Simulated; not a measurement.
**Eu3LuZn8Ge8: single-point calculation (part 1 of 2)**

System: Eu3LuZn8Ge8 (20 atoms in the cell).
Method: DFT PBEsol, scalar-relativistic, plane waves, PAW, spin-polarised.

The structure derives from a Materials Project entry. It belongs to a series of runs on one base structure; here: search for the state of the open shells. Figures and captions count atoms from 1; the log counts them from 0 in places.

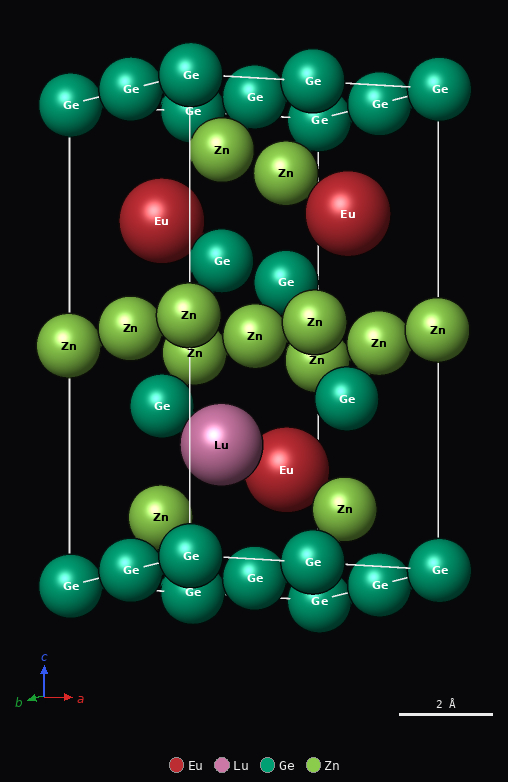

The structure as given in the input (spheres-only view of the cell of the calculation, seen at an oblique angle). An atom can appear more than once, as a periodic image.

### Input
```yaml
crystal:
  lattice:
    - [4.219524397, 4.219524397, 0.0]
    - [4.219524397, -4.219524397, 0.0]
    - [0.0, 0.0, -10.4752810441]
  atoms:
    - { symbol: Eu, position: [0.2512973656, 0.7511872319, 0.7498167706], spin: -6.0 }
    - { symbol: Eu, position: [0.7566404401, 0.2473223221, 0.7484450372], spin: 6.0 }
    - { symbol: Lu, position: [0.2497572874, 0.2525146309, 0.2530435141] }
    - { symbol: Eu, position: [0.755030575, 0.7548593612, 0.2480525764], spin: -6.0 }
    - { symbol: Ge, position: [0.0053913788, 0.0007847586, -0.0010819234] }
    - { symbol: Ge, position: [0.5010335111, 0.4964103423, -0.0010950859] }
    - { symbol: Ge, position: [0.4985041252, 0.0058113757, 0.0015154802] }
    - { symbol: Ge, position: [0.0041268219, 0.4971447676, 0.0001186306] }
    - { symbol: Ge, position: [0.2487817642, 0.2479717647, 0.6348182145] }
    - { symbol: Ge, position: [0.7503496252, 0.7513874703, 0.6373223414] }
    - { symbol: Ge, position: [0.7535328535, 0.2509147889, 0.3634553328] }
    - { symbol: Ge, position: [0.2511013411, 0.7498213855, 0.3649611192] }
    - { symbol: Zn, position: [0.4993664818, -0.0072279203, 0.4986949554] }
    - { symbol: Zn, position: [0.0012494644, 0.4947283334, 0.5024828298] }
    - { symbol: Zn, position: [-0.0028029076, 0.00081253, 0.4984552148] }
    - { symbol: Zn, position: [0.5035473886, 0.4964568883, 0.5018761161] }
    - { symbol: Zn, position: [0.2514317852, 0.250418772, 0.8653344421] }
    - { symbol: Zn, position: [0.7489423969, 0.7493332561, 0.863830756] }
    - { symbol: Zn, position: [0.7448587669, 0.2508496432, 0.1336895538] }
    - { symbol: Zn, position: [0.2480625443, 0.7545161099, 0.1339353945] }
basis:
  ecutwfc: 420
kpoints:
  mp_grid: { grid: [1, 1, 1], shift: [0.0, 0.0, 0.0] }
hamiltonian:
  xc: pbesol
scf:
  occupations: { method: gaussian, width: 0.05 }
output:
  forces: true
  stress: true
  eigenvalues: true
  populations: true
  hubbard: { sites: [{ species: Eu, l: f }] }
magnetization:
  spin_polarized: true
```

Hardware: 8 threads of Arm Neoverse V2, 24 GiB of memory available, shared host.

Run as:
```bash
dft run input.yaml --threads 8 --pin off --max-ram 14336MiB --backend cpu --events-out ev --progress --plain --runs-dir out
```

### Log
```
Warning: where an SCF of this run starts from atoms to list the orders of its open shells, Eu (sites 0, 3, from 0) starts with -6.32 μB on its 4f shell, in the place of the -6.00 μB that the deck gives it: an open f shell starts with all that it can hold by Hund's first rule. To start from spheres of the given moment, type scf.initial_density.shell_occupations: []
Warning: where an SCF of this run starts from atoms to list the orders of its open shells, Eu (site 1, from 0) starts with 6.32 μB on its 4f shell, in the place of the 6.00 μB that the deck gives it: an open f shell starts with all that it can hold by Hund's first rule. To start from spheres of the given moment, type scf.initial_density.shell_occupations: []
Eu: projections on atomic orbitals take those of the free atom [Kr 4d10] 4f7 5s2 5p6 5d0 6s2, of charge +0.00 (hamiltonian.pseudopotentials.projection_atoms); the dataset's partial waves leave at most 1.0e-3 of an orbital's norm unspanned inside its sphere
Lu: projections on atomic orbitals take those of the free atom [Kr 4d10] 4f14 5s2 5p6 5d1 6s2, of charge +0.00 (hamiltonian.pseudopotentials.projection_atoms); the dataset's partial waves leave at most 5.1e-5 of an orbital's norm unspanned inside its sphere
Engine: dft, aarch64-unknown-linux-gnu
Pseudopotentials: kind: paw
Pseudopotential: Eu, paw, valence charge 17, recommended cutoff 420 eV (normal), Eu.paw
Pseudopotential: Lu, paw, valence charge 25, recommended cutoff 420 eV (normal), Lu.paw
Pseudopotential: Ge, paw, valence charge 14, recommended cutoff 420 eV (normal), Ge.paw
Pseudopotential: Zn, paw, valence charge 12, recommended cutoff 420 eV (normal), Zn.paw
Functional definition: PBEsol
  exchange = pbesol_x
  correlation = pbesol_c
Crystal: 20 atoms, lattice volume = 373.012 Å³
Basis set: ecut = 420 eV, 7251 PW (Γ), exchange–correlation on 80×80×144 points (8 copies of the dense FFT grid, shifted against one another)
Bands: 182, of which v1, the nominal top of the filled ones, is band 142 counted from 1 (141 counted from 0)
Symmetry: 1 space group operations
Space group: P1 (ITA 1), of the structure as read, at distance tolerance 7.2e-5 Å
Magnetic group: BNS 1.1 (UNI 1), of the structure as read, at distance tolerance 7.2e-5 Å
k-points: 1
Non-local potential: Eu, projectors of the file, l = 0: 3, l = 1: 2, l = 2: 2, l = 3: 3
Non-local potential: Lu, projectors of the file, l = 0: 3, l = 1: 2, l = 2: 2, l = 3: 3
Non-local potential: Ge, projectors of the file, l = 0: 2, l = 1: 2, l = 2: 3, l = 3: 1
Non-local potential: Zn, projectors of the file, l = 0: 2, l = 1: 2, l = 2: 3, l = 3: 1
PAW form: soft (Blöchl's): semilocal exchange-correlation on the pseudo side does not see the compensation charge
PAW frozen core: Eu, regenerated for the run's functional, and the local potential with it (the file was generated under x = pbe(κ = 0.804, μ = 0.2195149727645171), c = pbe(β = 0.06672455060314922))
PAW frozen core: Lu, regenerated for the run's functional, and the local potential with it (the file was generated under x = pbe(κ = 0.804, μ = 0.2195149727645171), c = pbe(β = 0.06672455060314922))
PAW frozen core: Ge, regenerated for the run's functional, and the local potential with it (the file was generated under x = pbe(κ = 0.804, μ = 0.2195149727645171), c = pbe(β = 0.06672455060314922))
PAW frozen core: Zn, regenerated for the run's functional, and the local potential with it (the file was generated under x = pbe(κ = 0.804, μ = 0.2195149727645171), c = pbe(β = 0.06672455060314922))
PAW one-centre angular grid: Eu, 590 points (default); XC on 64 Gauss nodes
PAW one-centre angular grid: Lu, 590 points (default); XC on 64 Gauss nodes
PAW one-centre angular grid: Ge, 590 points (default); XC on 64 Gauss nodes
PAW one-centre angular grid: Zn, 590 points (default); XC on 64 Gauss nodes
Initial density: superposition of atomic densities (chi_scale 0.1, normalization cell, long waves kept (reshape's long-wave potential 0.36 eV rms))
Starting moments: Σ|m| = 18 μB on 3 of 20 sites
Initial wavefunctions: pseudopotential atomic-orbital guess
Functional: x = pbesol(κ = 0.804, μ = 0.12345679012345678), c = pbesol(β = 0.046)
SCF iter   1: F=—  HF=-100893.798502 eV  |F-HF|=—  |Δ(HF+E_count)|=         —  Δρ=4.15e-2 (↑3.91e-2 ↓4.15e-2)  dr2=4.75e1  dr2_m=9.08e-1  M=-6.231 μB ∫|m|=20.498 μB  β_m=0.30  ethr=3.10e-3  ⟨swp⟩=6.0  Hψ=1369  notcnv=0
Mixer restart at iter 1: flushing history
preconditioner: auto → Kerker (q_TF=auto, 2.607 Å⁻¹)  [metal: Δε(μ)=0.016 eV  Ē_g=15.224 eV  σ=0.050 eV  W_gap=0.18  n_scr=108 (ndim 8)  ℏωp=31.9 eV  f_vac=0.000  D(μ)=41.42/eV (n_scr^D=570)]
spin=Collinear: Kerker preconditioning applied to the charge; magnetization (m = ρ↑ − ρ↓) channel mixes plain (no charge-response kernel on spin).
SCF iter   2: F=—  HF=-100890.119403 eV  |F-HF|=—  |Δ(HF+E_count)|=    3.68e0  Δρ=2.03e-2 (↑1.90e-2 ↓2.03e-2)  dr2=1.99e1  dr2_m=4.24e-1  M=-6.034 μB ∫|m|=20.719 μB  β_m=0.39  ethr=3.10e-3  ⟨swp⟩=3.0  Hψ=604  notcnv=0  defer=65
SCF iter   3: F=—  HF=-100888.979539 eV  |F-HF|=—  |Δ(HF+E_count)|=    1.14e0  Δρ=1.30e-2 (↑1.18e-2 ↓1.30e-2)  dr2=7.86e0  dr2_m=1.46e-1  M=-5.979 μB ∫|m|=21.060 μB  β_m=0.43  ethr=3.10e-3  ⟨swp⟩=2.0  Hψ=576  notcnv=0  defer=66
SCF iter   4: F=—  HF=-100888.736490 eV  |F-HF|=—  |Δ(HF+E_count)|=   2.43e-1  Δρ=5.81e-3 (↑4.89e-3 ↓5.81e-3)  dr2=7.73e-1  dr2_m=1.78e-2  M=-6.000 μB ∫|m|=21.458 μB  β_m=0.65  ethr=2.77e-3  ⟨swp⟩=3.5  Hψ=704  notcnv=0  defer=63
SCF iter   5: F=—  HF=-100889.055810 eV  |F-HF|=—  |Δ(HF+E_count)|=   3.19e-1  Δρ=3.13e-3 (↑3.02e-3 ↓3.13e-3)  dr2=1.61e-1  dr2_m=1.82e-3  M=-6.000 μB ∫|m|=21.619 μB  β_m=0.59  ethr=2.72e-4  ⟨swp⟩=4.0  Hψ=822  notcnv=0  defer=63
SCF iter   6: F=—  HF=-100888.979523 eV  |F-HF|=—  |Δ(HF+E_count)|=         —  Δρ=1.64e-3 (↑1.55e-3 ↓1.64e-3)  dr2=6.04e-2  dr2_m=6.55e-4  M=-6.000 μB ∫|m|=21.693 μB  β_m=0.59  ethr=5.69e-5  ⟨swp⟩=6.0  Hψ=875  notcnv=0  defer=63
SCF iter   7: F=—  HF=-100888.969535 eV  |F-HF|=—  |Δ(HF+E_count)|=   9.99e-3  Δρ=9.18e-4 (↑9.18e-4 ↓8.81e-4)  dr2=1.66e-2  dr2_m=2.97e-4  M=-6.000 μB ∫|m|=21.674 μB  β_m=0.61  ethr=2.13e-5  ⟨swp⟩=3.0  Hψ=985  notcnv=0  defer=63
SCF iter   8: F=—  HF=-100888.972772 eV  |F-HF|=—  |Δ(HF+E_count)|=   3.24e-3  Δρ=7.22e-4 (↑4.96e-4 ↓7.22e-4)  dr2=4.99e-3  dr2_m=2.99e-4  M=-6.000 μB ∫|m|=21.668 μB  β_m=0.61  ethr=5.84e-6  ⟨swp⟩=3.0  Hψ=713  notcnv=0  defer=63
SCF iter   9: F=—  HF=-100888.973603 eV  |F-HF|=—  |Δ(HF+E_count)|=   8.31e-4  Δρ=3.14e-4 (↑2.14e-4 ↓3.14e-4)  dr2=9.55e-4  dr2_m=6.73e-5  M=-6.000 μB ∫|m|=21.656 μB  β_m=0.74  ethr=1.76e-6  ⟨swp⟩=3.0  Hψ=774  notcnv=0  defer=63
SCF iter  10: F=—  HF=-100888.974217 eV  |F-HF|=—  |Δ(HF+E_count)|=   6.15e-4  Δρ=2.54e-4 (↑2.22e-4 ↓2.54e-4)  dr2=5.92e-4  dr2_m=3.15e-5  M=-6.000 μB ∫|m|=21.645 μB  β_m=0.69  ethr=3.36e-7  ⟨swp⟩=2.5  Hψ=650  notcnv=0  defer=63
SCF iter  11: F=—  HF=-100888.974315 eV  |F-HF|=—  |Δ(HF+E_count)|=   9.72e-5  Δρ=1.28e-4 (↑8.68e-5 ↓1.28e-4)  dr2=1.45e-4  dr2_m=1.04e-5  M=-6.000 μB ∫|m|=21.640 μB  β_m=0.71  ethr=2.09e-7  ⟨swp⟩=2.5  Hψ=650  notcnv=0  defer=63
SCF iter  12: F=—  HF=-100888.974331 eV  |F-HF|=—  |Δ(HF+E_count)|=   1.65e-5  Δρ=5.67e-5 (↑4.54e-5 ↓5.67e-5)  dr2=4.36e-5  dr2_m=3.14e-6  M=-6.000 μB ∫|m|=21.638 μB  β_m=0.65  ethr=5.11e-8  ⟨swp⟩=3.0  Hψ=791  notcnv=0  defer=63
SCF iter  13: F=—  HF=-100888.981763 eV  |F-HF|=—  |Δ(HF+E_count)|=   7.43e-3  Δρ=2.29e-5 (↑2.29e-5 ↓2.15e-5)  dr2=1.52e-5  dr2_m=2.29e-7  M=-6.000 μB ∫|m|=21.638 μB  β_m=0.64  ethr=1.53e-8  ⟨swp⟩=2.5  Hψ=784  notcnv=0  defer=63
SCF iter  14: F=—  HF=-100888.981763 eV  |F-HF|=—  |Δ(HF+E_count)|=   2.87e-7  Δρ=1.72e-5 (↑1.72e-5 ↓1.65e-5)  dr2=8.66e-6  dr2_m=5.47e-8  M=-6.000 μB ∫|m|=21.638 μB  β_m=0.59  ethr=5.36e-9  ⟨swp⟩=3.0  Hψ=768  notcnv=0  defer=63
SCF iter  15: F=—  HF=-100888.981762 eV  |F-HF|=—  |Δ(HF+E_count)|=   1.39e-6  Δρ=1.06e-5 (↑8.05e-6 ↓1.06e-5)  dr2=2.95e-6  dr2_m=8.41e-8  M=-6.000 μB ∫|m|=21.639 μB  β_m=0.68  ethr=3.05e-9  ⟨swp⟩=2.0  Hψ=550  notcnv=0  defer=63
SCF iter  16: F=—  HF=-100888.981762 eV  |F-HF|=—  |Δ(HF+E_count)|=   2.42e-7  Δρ=5.17e-6 (↑3.37e-6 ↓5.17e-6)  dr2=4.68e-7  dr2_m=1.87e-8  M=-6.000 μB ∫|m|=21.639 μB  β_m=0.63  ethr=1.04e-9  ⟨swp⟩=2.0  Hψ=550  notcnv=0  defer=63
SCF iter  17: F=—  HF=-100888.981762 eV  |F-HF|=—  |Δ(HF+E_count)|=   4.54e-8  Δρ=3.35e-6 (↑3.35e-6 ↓3.35e-6)  dr2=1.65e-7  dr2_m=5.66e-9  M=-6.000 μB ∫|m|=21.639 μB  β_m=0.51  ethr=1.65e-10  ⟨swp⟩=3.0  Hψ=894  notcnv=0  defer=63
SCF iter  18: F=—  HF=-100888.981762 eV  |F-HF|=—  |Δ(HF+E_count)|=   8.21e-8  Δρ=1.36e-6 (↑1.36e-6 ↓1.03e-6)  dr2=4.24e-8  dr2_m=7.12e-10  M=-6.000 μB ∫|m|=21.639 μB  β_m=0.63  ethr=5.82e-11  ⟨swp⟩=3.0  Hψ=717  notcnv=0  defer=63
SCF iter  19: F=-100888.981762 eV  HF=-100888.981762 eV  |F-HF|=4.64e-9  |Δ(HF+E_count)|=   4.87e-9  Δρ=9.26e-7 (↑6.65e-7 ↓9.26e-7)  dr2=6.05e-9  dr2_m=4.48e-10  M=-6.000 μB ∫|m|=21.639 μB  ethr=1.49e-11  ⟨swp⟩=13.5  Hψ=2731  notcnv=0
SCF 1 converged in 19 iterations: F = -100888.981762 eV  dr2 = 6.05e-9
  greatest PAW one-centre occupation: 0.999 electrons in one spin orbital (limit 2), on the Eu atom at site 3 (counted from 0), in its partial waves of l = 0
```

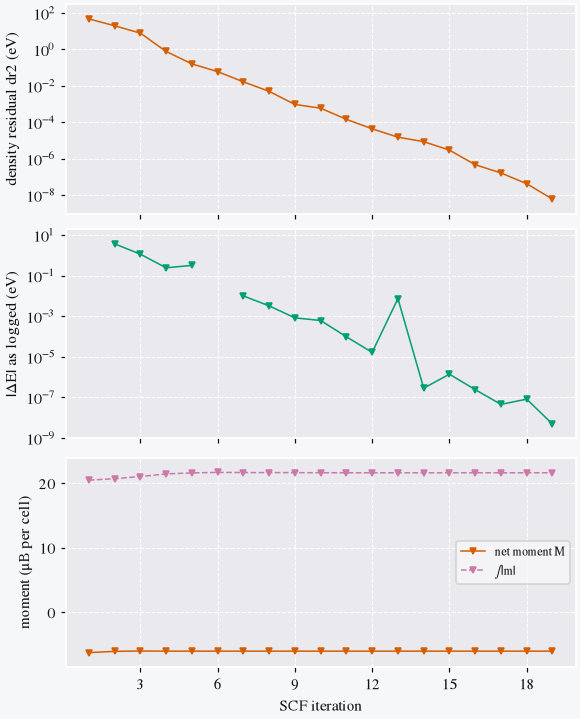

Convergence of the self-consistent field: density residual dr2, size of the energy change and magnetic moment against the SCF iteration. The residual falls at every step. The net moment goes from −6.2 to −6.0 μB per cell.

```
WARN: an SCF from ferromagnetic starting moments (-6.59, -6.60, 0.00, -6.59, 0.00, 0.00, 0.00, 0.00, 0.00, 0.00, 0.00, 0.00, 0.00, 0.00, 0.00, 0.00, 0.00, 0.00, 0.00, 0.00 Bohr magnetons, atom by atom) was not made, by what the run has read of turns of its moments that order reads lower: the deck asks for what bars it, or types moments that do (magnetization.spin_polarized, in the input reference, names some of the keys), or the run goes by scf.lower_state_search: light, the default, which as a rule tries one only behind a close that has lost an order of both signs, or on which an open d or half-filled 4f shell of a PAW file has lost a moment that was set nearer to Hund's than to what is left; or, under a Hubbard U, one that names an f shell that the input leaves bare beside given moments, or a larger moment for a shell of low spin that is given one. standard, with a start from the atoms, tries one behind each close (in a relaxation, ahead of its steps or at their end). To set out from that order, type those moments (crystal.atoms[].spin; where shells were raised to Hund's moment, beside crystal.symmetry.detect: false) under scf.lower_state_search: light. The bands of the close that named these starting moments, or of the one ahead of a search that led to it (under cold or Methfessel-Paxton smearing those of the Gaussian ahead of it) read a cost of -36.51 meV for the turn to them, carried on from a small turn
SCF converged after 19 iterations
Magnetization: -6.0000 μB (139.0000 up, 145.0000 down)
Absolute magnetization: 21.6527 μB (∫|ρ↑−ρ↓|, with the PAW one-centre terms)
Spin contamination: 7.7628 ħ² per cell (⟨S²⟩ above its minimum at these occupations)
Per-site moments (μB) at R_I (Å): [(-6.724037202350971, 1.3199645860889326), (6.749164490422764, 1.3071316651062106), (0.04347929465072443, 1.3113387417223048), (-6.71380976340809, 1.3099591483695552), (0.0035608767400143967, 1.03182363210879), (0.002958847829169696, 1.0318818165856751), (0.0027868422518856507, 1.028458577455734), (0.0031375204634999064, 1.0385607885116561), (0.06318634811691272, 0.9961125062479256), (0.063610503881566, 0.9787741528501966), (0.07231453752790412, 0.9930597810863205), (0.057873016517000324, 0.998369407187425), (0.012839053791217036, 1.032000147130436), (0.013189445544377617, 1.033038271137233), (0.01404160745854868, 1.038762800518595), (0.013034038664062764, 1.0475563649707271), (0.006197682004976734, 0.9961125062479256), (0.006813219306721672, 0.9787741528501966), (0.00849312364047284, 0.9930597810863205), (-0.0010567316674801107, 0.998369407187425)]
Free energy (F): -100888.981762 eV
Harris-Foulkes:  -100888.981762 eV  (|F-HF|=4.64e-9)
Internal energy: -100888.955507 eV  (E = F + TS)
E sigma→0 (E₀):  -100888.968635 eV
Entropy (-TS):   -0.026255 eV (-1.313 meV/atom)
Fermi energy:    12.702850 eV
--- Per-component energies (eV) ---
  E_band       = -293.413051
  E_kinetic    = 3434.531882
  E_local      = -41924.401378  (includes V_loc(G=0)·N_el)
  E_nonlocal   = 10228.124824
  E_hartree    = 17855.551739
  E_xc         = -2451.604063
  E_vxc        = -1831.002541  (∫ρ·V_xc dr)
  E_paw        = -56225.658508  (= ΣΔE_a)
  E_vpaw       = -5911.776436  (= ΣTr[D̂ρ^β])
  E_aug_tail   = -0.000484  (compensation charges beyond the density's cutoff)
  E_ewald      = -31822.174509
  E_core_change = 16.674990  (= ΣΔE_core)
  E_smearing   = -0.026255  (= −TS)
  E_closure    = -0.000000  (closes the sum)
  Σ components = -100888.981762   (vs F -100888.981762, Δ=0.00e0)
```

The PBEsol single point behind this (20 atoms in its input) took 5.4 s of wall time on 8 threads of Arm Neoverse V2. The machine was shared, and the program was a development build.
